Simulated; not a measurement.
Single-point calculation of EuSnHg

The run: single-point calculation of EuSnHg (P6₃mc, 6 atoms in the cell). Method and program: DFT PBEsol, scalar-relativistic, plane waves, PAW, spin-polarised.

The structure derives from a Materials Project entry. Figures and captions count atoms from 1; the log counts them from 0 in places.

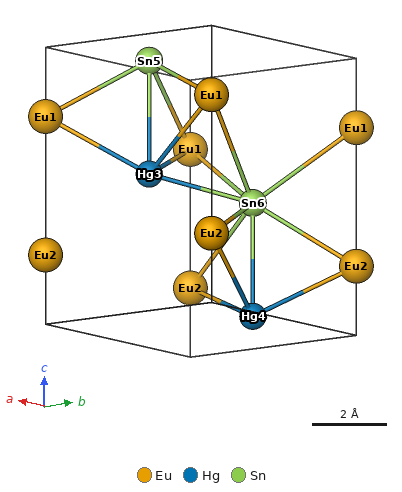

Fig. 1: The input geometry (ball-and-stick view of the cell of the calculation, seen at an oblique angle; atoms are numbered from 1 in the order of the input). An atom can appear more than once, as a periodic image.

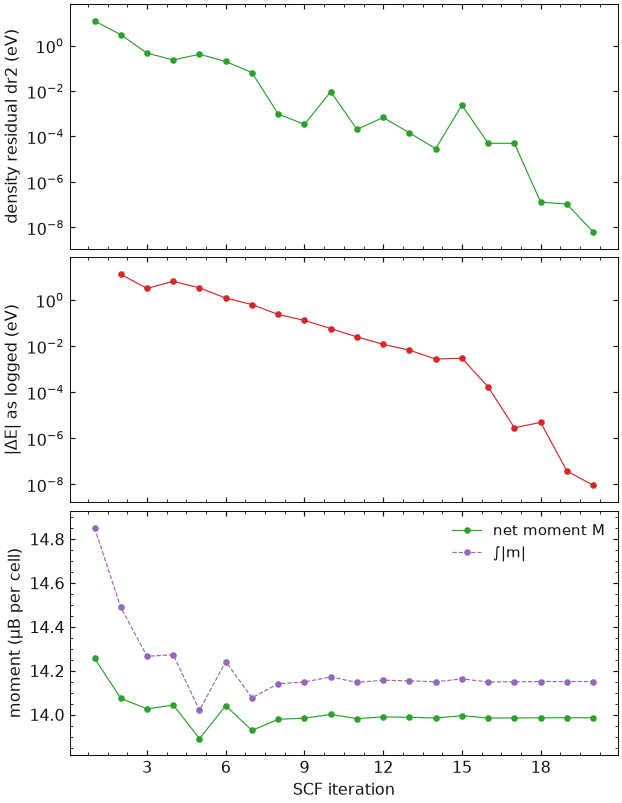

Fig. 2: Convergence of the self-consistent field: density residual dr2, size of the energy change and magnetic moment against the SCF iteration. The residual falls unevenly and jumps up by a factor of two or more 3 times on the way down. The net moment goes from 14.3 to 14.0 μB per cell.

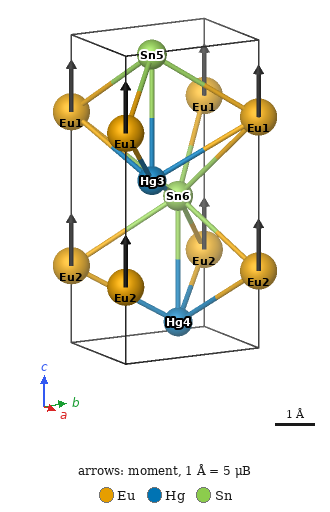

Fig. 3: Magnetic moments of the sites as black arrows (ball-and-stick view of the cell of the calculation, seen slightly off an axis; atoms are numbered from 1 in the order of the input); small moments hardly show. The run is collinear, so the axis drawn is arbitrary. Site moments: Eu1, Eu2 (6.81 μB). They are counted near the atoms and needn't add up to the moment of the cell.

The input that produced these results follows, with the program's output.

## The input
```yaml
crystal:
  lattice:
    - [4.94403817, 0.0, 0.0]
    - [-2.47201908, 4.28166265, 0.0]
    - [0.0, 0.0, 7.95731692]
  atoms:
    - { symbol: Eu, position: [0.0, 0.0, 0.74985682], spin: 7.0 }
    - { symbol: Eu, position: [0.0, 0.0, 0.24985682], spin: 7.0 }
    - { symbol: Hg, position: [0.6666666667, 0.3333333333, 0.55545941] }
    - { symbol: Hg, position: [0.3333333333, 0.6666666667, 0.05545941] }
    - { symbol: Sn, position: [0.6666666667, 0.3333333333, 0.96469022] }
    - { symbol: Sn, position: [0.3333333333, 0.6666666667, 0.46469022] }
basis:
  ecutwfc: 420
kpoints:
  mp_grid: { grid: [6, 6, 2] }
hamiltonian:
  xc: pbesol
scf:
  occupations: { method: gaussian, width: 0.1 }
  lower_state_search: "off"
output:
  forces: true
  stress: true
  eigenvalues: true
  populations: true
  hubbard: { sites: [{ species: Eu, l: f }] }
magnetization:
  spin_polarized: true
```

Launched with:
```bash
dft run input.yaml --threads 8 --pin off --max-ram 14336MiB --backend cpu --events-out ev --progress --plain --runs-dir out
```

## What the program printed
```
Eu: projections on atomic orbitals take those of the free atom [Kr 4d10] 4f7 5s2 5p6 5d0 6s2, of charge +0.00 (hamiltonian.pseudopotentials.projection_atoms); the dataset's partial waves leave at most 1.0e-3 of an orbital's norm unspanned inside its sphere
Engine: dft, aarch64-unknown-linux-gnu
Pseudopotentials: kind: paw
Pseudopotential: Eu, paw, valence charge 17, recommended cutoff 420 eV (normal), Eu.paw
Pseudopotential: Hg, paw, valence charge 20, recommended cutoff 420 eV (normal), Hg.paw
Pseudopotential: Sn, paw, valence charge 14, recommended cutoff 420 eV (normal), Sn.paw
Functional definition: PBEsol
  exchange = pbesol_x
  correlation = pbesol_c
Crystal: 6 atoms, lattice volume = 168.446 Å³
Basis set: ecut = 420 eV, 3321 PW (Γ), exchange–correlation on 72×72×108 points (8 copies of the dense FFT grid, shifted against one another)
Bands: 70, of which v1, the nominal top of the filled ones, is band 51 counted from 1 (50 counted from 0)
Symmetry: 12 space group operations
Space group: P63mc (ITA 186), of the structure as read, at distance tolerance 5.5e-5 Å
Magnetic group: BNS 186.203 (UNI 1433), of the structure as read, at distance tolerance 5.5e-5 Å
k-points: 14 of 72
Non-local potential: Eu, projectors of the file, l = 0: 3, l = 1: 2, l = 2: 2, l = 3: 3
Non-local potential: Hg, projectors of the file, l = 0: 3, l = 1: 2, l = 2: 2, l = 3: 1
Non-local potential: Sn, projectors of the file, l = 0: 2, l = 1: 2, l = 2: 2, l = 3: 2
PAW form: soft (Blöchl's): semilocal exchange-correlation on the pseudo side does not see the compensation charge
PAW frozen core: Eu, regenerated for the run's functional, and the local potential with it (the file was generated under x = pbe(κ = 0.804, μ = 0.2195149727645171), c = pbe(β = 0.06672455060314922))
PAW frozen core: Hg, regenerated for the run's functional, and the local potential with it (the file was generated under x = pbe(κ = 0.804, μ = 0.2195149727645171), c = pbe(β = 0.06672455060314922))
PAW frozen core: Sn, regenerated for the run's functional, and the local potential with it (the file was generated under x = pbe(κ = 0.804, μ = 0.2195149727645171), c = pbe(β = 0.06672455060314922))
PAW one-centre angular grid: Eu, 590 points (default); XC on 64 Gauss nodes
PAW one-centre angular grid: Hg, 590 points (default); XC on 64 Gauss nodes
PAW one-centre angular grid: Sn, 590 points (default); XC on 64 Gauss nodes
Initial density: superposition of atomic densities (chi_scale 0.1, normalization cell)
Starting moments: Σ|m| = 14 μB on 2 of 6 sites
Initial wavefunctions: pseudopotential atomic-orbital guess
Functional: x = pbesol(κ = 0.804, μ = 0.12345679012345678), c = pbesol(β = 0.046)
SCF iter   1: F=—  HF=-56566.062193 eV  |F-HF|=—  |Δ(HF+E_count)|=         —  Δρ=2.25e-1 (↑2.25e-1 ↓1.64e-1)  dr2=1.21e1  dr2_m=5.77e1  M=14.257 μB ∫|m|=14.852 μB  β_m=1.00  ethr=3.10e-3  ⟨swp⟩=6.3  Hψ=6931  notcnv=0
preconditioner: auto → Kerker (q_TF=auto, 2.509 Å⁻¹)  [metal: Δε(μ)=0.103 eV  Ē_g=12.546 eV  σ=0.100 eV  W_gap=0.47  n_scr=36 (ndim 8)  ℏωp=25.9 eV  f_vac=0.000  D(μ)=1.06/eV (n_scr^D=2)]
spin=Collinear: Kerker preconditioning applied to the charge; magnetization (m = ρ↑ − ρ↓) channel mixes plain (no charge-response kernel on spin).
SCF iter   2: F=—  HF=-56553.141191 eV  |F-HF|=—  |Δ(HF+E_count)|=    1.29e1  Δρ=4.01e-2 (↑4.01e-2 ↓2.24e-2)  dr2=3.01e0  dr2_m=1.20e0  M=14.075 μB ∫|m|=14.489 μB  β_m=1.00  ethr=3.10e-3  ⟨swp⟩=3.5  Hψ=4792  notcnv=0  defer=180
SCF iter   3: F=—  HF=-56556.314568 eV  |F-HF|=—  |Δ(HF+E_count)|=    3.17e0  Δρ=7.22e-3 (↑7.22e-3 ↓6.21e-3)  dr2=4.68e-1  dr2_m=6.59e-3  M=14.026 μB ∫|m|=14.266 μB  β_m=1.00  ethr=2.95e-3  ⟨swp⟩=3.7  Hψ=4209  notcnv=0  defer=186
SCF iter   4: F=—  HF=-56562.700431 eV  |F-HF|=—  |Δ(HF+E_count)|=    6.39e0  Δρ=6.64e-3 (↑6.64e-3 ↓5.03e-3)  dr2=2.32e-1  dr2_m=5.50e-3  M=14.044 μB ∫|m|=14.273 μB  β_m=1.00  ethr=4.59e-4  ⟨swp⟩=3.0  Hψ=3558  notcnv=0  defer=184
SCF iter   5: F=—  HF=-56566.051026 eV  |F-HF|=—  |Δ(HF+E_count)|=    3.35e0  Δρ=1.88e-2 (↑1.88e-2 ↓3.29e-3)  dr2=4.15e-1  dr2_m=1.67e-1  M=13.891 μB ∫|m|=14.020 μB  β_m=0.30  ethr=2.27e-4  ⟨swp⟩=3.5  Hψ=3815  notcnv=0  defer=202
SCF iter   6: F=—  HF=-56567.256999 eV  |F-HF|=—  |Δ(HF+E_count)|=    1.21e0  Δρ=8.62e-3 (↑8.62e-3 ↓3.07e-3)  dr2=2.00e-1  dr2_m=1.62e-2  M=14.041 μB ∫|m|=14.242 μB  β_m=1.00  ethr=2.27e-4  ⟨swp⟩=3.6  Hψ=3355  notcnv=0  defer=196
SCF iter   7: F=—  HF=-56567.890205 eV  |F-HF|=—  |Δ(HF+E_count)|=   6.33e-1  Δρ=7.29e-3 (↑7.29e-3 ↓1.38e-3)  dr2=6.48e-2  dr2_m=2.72e-2  M=13.928 μB ∫|m|=14.077 μB  β_m=0.30  ethr=1.96e-4  ⟨swp⟩=3.2  Hψ=3670  notcnv=0  defer=195
SCF iter   8: F=—  HF=-56568.124464 eV  |F-HF|=—  |Δ(HF+E_count)|=   2.34e-1  Δρ=1.14e-3 (↑8.71e-4 ↓1.14e-3)  dr2=9.69e-4  dr2_m=1.39e-3  M=13.979 μB ∫|m|=14.141 μB  β_m=1.00  ethr=6.35e-5  ⟨swp⟩=2.2  Hψ=3029  notcnv=0  defer=197
SCF iter   9: F=—  HF=-56568.254619 eV  |F-HF|=—  |Δ(HF+E_count)|=   1.30e-1  Δρ=4.87e-4 (↑4.60e-4 ↓4.87e-4)  dr2=3.40e-4  dr2_m=2.09e-4  M=13.984 μB ∫|m|=14.149 μB  β_m=1.00  ethr=9.50e-7  ⟨swp⟩=2.5  Hψ=3586  notcnv=0  defer=197
SCF iter  10: F=—  HF=-56568.311842 eV  |F-HF|=—  |Δ(HF+E_count)|=   5.72e-2  Δρ=2.18e-3 (↑2.18e-3 ↓3.48e-4)  dr2=9.33e-3  dr2_m=1.44e-3  M=14.001 μB ∫|m|=14.172 μB  β_m=1.00  ethr=3.33e-7  ⟨swp⟩=2.5  Hψ=3104  notcnv=0  defer=197
SCF iter  11: F=—  HF=-56568.336776 eV  |F-HF|=—  |Δ(HF+E_count)|=   2.49e-2  Δρ=6.05e-4 (↑6.05e-4 ↓2.30e-4)  dr2=2.06e-4  dr2_m=2.57e-4  M=13.982 μB ∫|m|=14.147 μB  β_m=0.30  ethr=3.33e-7  ⟨swp⟩=2.5  Hψ=3257  notcnv=0  defer=197
SCF iter  12: F=—  HF=-56568.348720 eV  |F-HF|=—  |Δ(HF+E_count)|=   1.19e-2  Δρ=4.36e-4 (↑4.36e-4 ↓2.46e-4)  dr2=6.85e-4  dr2_m=5.11e-5  M=13.990 μB ∫|m|=14.157 μB  β_m=1.00  ethr=2.02e-7  ⟨swp⟩=2.0  Hψ=3044  notcnv=0  defer=197
SCF iter  13: F=—  HF=-56568.355349 eV  |F-HF|=—  |Δ(HF+E_count)|=   6.63e-3  Δρ=1.83e-4 (↑1.83e-4 ↓1.22e-4)  dr2=1.45e-4  dr2_m=1.01e-5  M=13.988 μB ∫|m|=14.154 μB  β_m=0.30  ethr=2.02e-7  ⟨swp⟩=2.0  Hψ=2919  notcnv=0  defer=197
Mixer restart at iter 13: flushing history
spin-set hold released at iteration 13 (settled: charge residual and site-moment steps within their bounds): the magnetisation degrees of freedom join the quasi-Newton model from the next iteration; the mixer history was flushed
SCF iter  14: F=—  HF=-56568.358074 eV  |F-HF|=—  |Δ(HF+E_count)|=   2.73e-3  Δρ=2.69e-4 (↑2.69e-4 ↓1.21e-4)  dr2=2.90e-5  dr2_m=5.74e-5  M=13.985 μB ∫|m|=14.150 μB  β_m=0.53  ethr=1.42e-7  ⟨swp⟩=2.0  Hψ=2841  notcnv=0  defer=197
SCF iter  15: F=—  HF=-56568.361048 eV  |F-HF|=—  |Δ(HF+E_count)|=   2.97e-3  Δρ=1.16e-3 (↑1.16e-3 ↓1.00e-4)  dr2=2.39e-3  dr2_m=4.60e-4  M=13.995 μB ∫|m|=14.163 μB  β_m=0.39  ethr=2.84e-8  ⟨swp⟩=3.2  Hψ=3517  notcnv=0  defer=195
SCF iter  16: F=—  HF=-56568.360879 eV  |F-HF|=—  |Δ(HF+E_count)|=   1.69e-4  Δρ=2.42e-4 (↑2.42e-4 ↓6.51e-5)  dr2=5.00e-5  dr2_m=3.56e-5  M=13.985 μB ∫|m|=14.149 μB  β_m=0.69  ethr=2.84e-8  ⟨swp⟩=3.2  Hψ=3629  notcnv=0  defer=193
SCF iter  17: F=—  HF=-56568.360881 eV  |F-HF|=—  |Δ(HF+E_count)|=   2.85e-6  Δρ=1.91e-4 (↑1.91e-4 ↓1.72e-5)  dr2=4.99e-5  dr2_m=1.62e-5  M=13.985 μB ∫|m|=14.150 μB  β_m=0.84  ethr=2.84e-8  ⟨swp⟩=1.0  Hψ=1804  notcnv=0  defer=193
SCF iter  18: F=—  HF=-56568.360876 eV  |F-HF|=—  |Δ(HF+E_count)|=   4.90e-6  Δρ=7.98e-6 (↑7.98e-6 ↓2.84e-6)  dr2=1.30e-7  dr2_m=2.60e-8  M=13.986 μB ∫|m|=14.151 μB  β_m=0.92  ethr=2.84e-8  ⟨swp⟩=2.0  Hψ=2053  notcnv=0  defer=193
SCF iter  19: F=—  HF=-56568.360877 eV  |F-HF|=—  |Δ(HF+E_count)|=   3.80e-8  Δρ=6.30e-6 (↑6.30e-6 ↓1.62e-6)  dr2=1.05e-7  dr2_m=1.13e-8  M=13.986 μB ∫|m|=14.151 μB  β_m=0.96  ethr=9.80e-11  ⟨swp⟩=12.8  Hψ=10199  notcnv=0
SCF iter  20: F=-56568.360877 eV  HF=-56568.360877 eV  |F-HF|=2.14e-9  |Δ(HF+E_count)|=   9.23e-9  Δρ=1.32e-6 (↑1.32e-6 ↓5.26e-7)  dr2=6.36e-9  dr2_m=5.27e-10  M=13.986 μB ∫|m|=14.151 μB  ethr=9.80e-11  ⟨swp⟩=3.9  Hψ=4923  notcnv=0
SCF 1 converged in 20 iterations: F = -56568.360877 eV  dr2 = 6.36e-9
  greatest PAW one-centre occupation: 1.000 electrons in one spin orbital (limit 2), on the Hg atom at site 3 (counted from 0), in its partial waves of l = 0
SCF converged after 20 iterations
Magnetization: 13.9861 μB (57.9930 up, 44.0070 down)
Absolute magnetization: 14.1549 μB (∫|ρ↑−ρ↓|, with the PAW one-centre terms)
Spin contamination: 0.0434 ħ² per cell (⟨S²⟩ above its minimum at these occupations)
Per-site moments (μB) at R_I (Å): [(6.8121519089114875, 1.339239623646033), (6.812151908911486, 1.3392396236460333), (-0.0015256655936795366, 1.2145673608521188), (-0.0015256655936798902, 1.2145673608521188), (-0.017223171450822153, 1.2145673608521188), (-0.01722317145082236, 1.2145673608521188)]
Free energy (F): -56568.360877 eV
Harris-Foulkes:  -56568.360877 eV  (|F-HF|=2.14e-9)
Internal energy: -56568.350337 eV  (E = F + TS)
E sigma→0 (E₀):  -56568.355607 eV
Entropy (-TS):   -0.010540 eV (-1.757 meV/atom)
Fermi energy:    12.313430 eV
--- Per-component energies (eV) ---
  E_band       = -999.973579
  E_kinetic    = 2287.600805
  E_local      = -11275.199643  (includes V_loc(G=0)·N_el)
  E_nonlocal   = 1036.495555
  E_hartree    = 5059.473268
  E_xc         = -1550.483185
  E_vxc        = -1125.216642  (∫ρ·V_xc dr)
  E_paw        = -40304.467997  (= ΣΔE_a)
  E_vpaw       = -2042.601358  (= ΣTr[D̂ρ^β])
  E_aug_tail   = 0.001796  (compensation charges beyond the density's cutoff)
  E_ewald      = -11824.171580
  E_core_change = 2.400644  (= ΣΔE_core)
  E_smearing   = -0.010540  (= −TS)
  E_closure    = -0.000000  (closes the sum)
  Σ components = -56568.360877   (vs F -56568.360877, Δ=0.00e0)
--- Forces (eV/Å), atoms counted from 1 ---
  atom   1  Eu    -0.00000000    -0.00000000    -0.01799122
  atom   2  Eu     0.00000000     0.00000000    -0.01799122
  atom   3  Hg     0.00000000    -0.00000000     0.02456087
  atom   4  Hg     0.00000000     0.00000000     0.02456087
  atom   5  Sn     0.00000000    -0.00000000    -0.00657075
  atom   6  Sn     0.00000000     0.00000000    -0.00657075
  max |Σ_I F_I| component: 2.19e-6 eV/Å
--- Stress (GPa, compression-positive) ---
       -2.722697      -0.000000      -0.000000
       -0.000000      -2.722697       0.000000
       -0.000000       0.000000      -2.961568
  P = ⅓ Tr σ = -2.8023 GPa (-28.023 kbar)
--- Band table (eV; the first three rows and the last of 28) ---
  k-point 0 ↑: bands = ["-103.2652", "-103.2652", "-51.6462", "-51.6462", "-51.6462", "-51.6462", "-51.5943", "-51.5942", "-29.0514", "-29.0425", "-8.9111", "-8.9111", "-8.9087", "-8.9087", "-8.8779", "-8.8741", "-8.8736", "-8.8736", "-8.8730", "-8.8730", "-7.9767", "-7.8162", "-7.8162", "-7.7915", "-7.7915", "-7.7553", "2.9396", "3.8130", "4.6666", "4.6666", "4.7034", "4.7034", "4.9057", "4.9199", "4.9199", "5.0094", "5.0094", "5.7271", "7.4393", "10.8979", "10.8979", "11.3800", "11.5994", "11.7359", "11.7359", "11.8511", "11.9896", "11.9896", "12.0092", "12.0587", "12.0587", "12.0686", "12.0720", "12.0928", "12.0928", "12.1681", "12.3839", "12.4246", "12.9606", "12.9606", "13.2943", "13.2943", "13.8096", "13.8477", "13.8477", "15.8211", "15.8211", "15.9275", "15.9275", "15.9873"]
  k-point 1 ↑: bands = ["-103.2652", "-103.2652", "-51.6462", "-51.6462", "-51.6462", "-51.6462", "-51.5942", "-51.5942", "-29.0469", "-29.0469", "-8.9103", "-8.9103", "-8.9103", "-8.9103", "-8.8758", "-8.8758", "-8.8729", "-8.8729", "-8.8729", "-8.8729", "-7.8681", "-7.8681", "-7.8040", "-7.8040", "-7.8040", "-7.8040", "3.3913", "3.3913", "4.6896", "4.6896", "4.6896", "4.6896", "4.9582", "4.9582", "4.9582", "4.9582", "5.0344", "5.0344", "9.4628", "9.4628", "11.3966", "11.3966", "11.3966", "11.3966", "11.8171", "11.8171", "12.0236", "12.0236", "12.0236", "12.0236", "12.0374", "12.0374", "12.0703", "12.0703", "12.2191", "12.2191", "12.2191", "12.2191", "12.4866", "12.4866", "13.6323", "13.6323", "13.6323", "13.6323", "14.5907", "14.5907", "16.3681", "16.3681", "16.3681", "16.3681"]
  k-point 2 ↑: bands = ["-103.2652", "-103.2652", "-51.6462", "-51.6462", "-51.6462", "-51.6462", "-51.5943", "-51.5942", "-29.0512", "-29.0423", "-8.9108", "-8.9103", "-8.9081", "-8.9075", "-8.8780", "-8.8749", "-8.8747", "-8.8732", "-8.8718", "-8.8713", "-7.9709", "-7.8329", "-7.8206", "-7.8043", "-7.7923", "-7.7512", "3.1722", "3.8148", "4.6986", "4.7027", "4.7321", "4.7396", "4.9135", "4.9294", "4.9334", "4.9718", "5.0061", "5.7961", "7.5422", "9.7023", "10.1514", "10.8443", "11.4167", "11.6225", "11.9163", "11.9820", "12.0059", "12.0081", "12.0102", "12.0557", "12.0579", "12.0612", "12.0839", "12.0919", "12.0928", "12.1450", "12.1830", "12.2377", "12.7049", "12.9725", "13.4466", "13.9312", "14.2954", "14.6937", "14.7165", "15.3555", "15.5407", "15.9622", "16.0881", "17.3505"]
  k-point 13 ↓: bands = ["-103.2633", "-103.2633", "-51.6438", "-51.6438", "-51.6438", "-51.6438", "-51.5933", "-51.5933", "-25.9879", "-25.9879", "-8.9045", "-8.9045", "-8.9021", "-8.9021", "-8.8780", "-8.8780", "-8.8770", "-8.8770", "-8.8752", "-8.8752", "-5.6006", "-5.6006", "-5.5800", "-5.5800", "-5.5714", "-5.5714", "3.9711", "3.9711", "4.8352", "4.8352", "4.8847", "4.8847", "4.9448", "4.9448", "5.0009", "5.0009", "6.0120", "6.0120", "6.8852", "6.8852", "9.7420", "9.7420", "11.2748", "11.2748", "13.2805", "13.2805", "14.9381", "14.9381", "15.1170", "15.1170", "16.1179", "16.1179", "16.4020", "16.4020", "16.5863", "16.5863", "16.6541", "16.6541", "16.7020", "16.7020", "16.7108", "16.7108", "16.7176", "16.7176", "16.9279", "16.9279", "17.0119", "17.0119", "17.4780", "17.4780"]
--- Löwdin populations: 6 sites ---
  site symbol       q [e]    m [muB]
     0     Eu     17.2547     7.0421
     1     Eu     17.2547     7.0421
     2     Hg     18.8974    -0.0040
     3     Hg     18.8974    -0.0040
     4     Sn     14.6078    -0.0502
     5     Sn     14.6078    -0.0502
  spilling = 0.004706 (of n_electrons = 102.000000)
--- Occupation matrices: 2 shells (Löwdin-built; ε = 2.00e-2, provisional) ---
  Eu0 f_4F: site group C3v (3m)
  Eu0 f_4F up     Tr n = 6.8526  λ = 0.962 0.973 0.973 0.976 0.988 0.988 0.993  [7× z3 0.14 E(0.57)]
  Eu0 f_4F dn     Tr n = 0.0257  λ = 0.002 0.003 0.003 0.003 0.004 0.005 0.005  [7× z3 0.14 E(0.57)]
  Eu1 f_4F: site group C3v (3m)
  Eu1 f_4F up     Tr n = 6.8526  λ = 0.962 0.973 0.973 0.976 0.988 0.988 0.993  [7× z3 0.14 E(0.57)]
  Eu1 f_4F dn     Tr n = 0.0257  λ = 0.002 0.003 0.003 0.003 0.004 0.005 0.005  [7× z3 0.14 E(0.57)]
  Tr n, λ and their labels are of the run-group-symmetrised matrices; stabiliser: 12 of 24 elements of G0×{1,Θ} (closed), max defect 5.6e-15 at τ = 4.2e-3
```

## File populations.tsv
```
# site	symbol	l	j	q_up	q_dn
# orbitals = lowdin
# n_electrons = 102.000000
# spilling = 0.004706
# projection_atom_Eu: [Kr 4d10] 4f7 5s2 5p6 5d0 6s2
0	Eu	0_5S	-	0.979550	0.982628
0	Eu	0_6S	-	0.275144	0.241591
0	Eu	1_5P	-	2.992121	2.987022
0	Eu	2_5D	-	1.048959	0.869394
0	Eu	3_4F	-	6.852626	0.025676
1	Eu	0_5S	-	0.979550	0.982628
1	Eu	0_6S	-	0.275144	0.241591
1	Eu	1_5P	-	2.992121	2.987022
1	Eu	2_5D	-	1.048959	0.869394
1	Eu	3_4F	-	6.852626	0.025676
2	Hg	0_5S	-	0.984344	0.984004
2	Hg	0_6S	-	0.533473	0.540050
2	Hg	1_5P	-	2.996439	2.996094
2	Hg	2_5D	-	4.932464	4.930576
3	Hg	0_5S	-	0.984344	0.984004
3	Hg	0_6S	-	0.533473	0.540050
3	Hg	1_5P	-	2.996439	2.996094
3	Hg	2_5D	-	4.932464	4.930576
4	Sn	0_5S	-	0.736932	0.748683
4	Sn	1_5P	-	1.546222	1.585168
4	Sn	2_4D	-	4.995684	4.995157
5	Sn	0_5S	-	0.736932	0.748683
5	Sn	1_5P	-	1.546222	1.585168
5	Sn	2_4D	-	4.995684	4.995157
```

## Key numbers

```csv
quantity,value
outcome,converged
space group (tolerance 0.01 Å),P6₃mc (186)
electrons treated,102
free energy,−56568.3609 eV
Fermi energy,12.313 eV
gap on the k-point mesh,none (metallic)
net moment of the cell,13.99 μB
integrated absolute moment,14.15 μB
pressure,−2.80 GPa
largest force (length of the vector),0.025 eV/Å
hardware,"8 threads of Arm Neoverse V1, 24 GiB of memory available, shared host"
wall time,10 s (CPU time 75 s)
peak memory,0.94 GiB
```

The electronic state found may not be the lowest one. Spin–orbit coupling is left out, which matters for Hg.
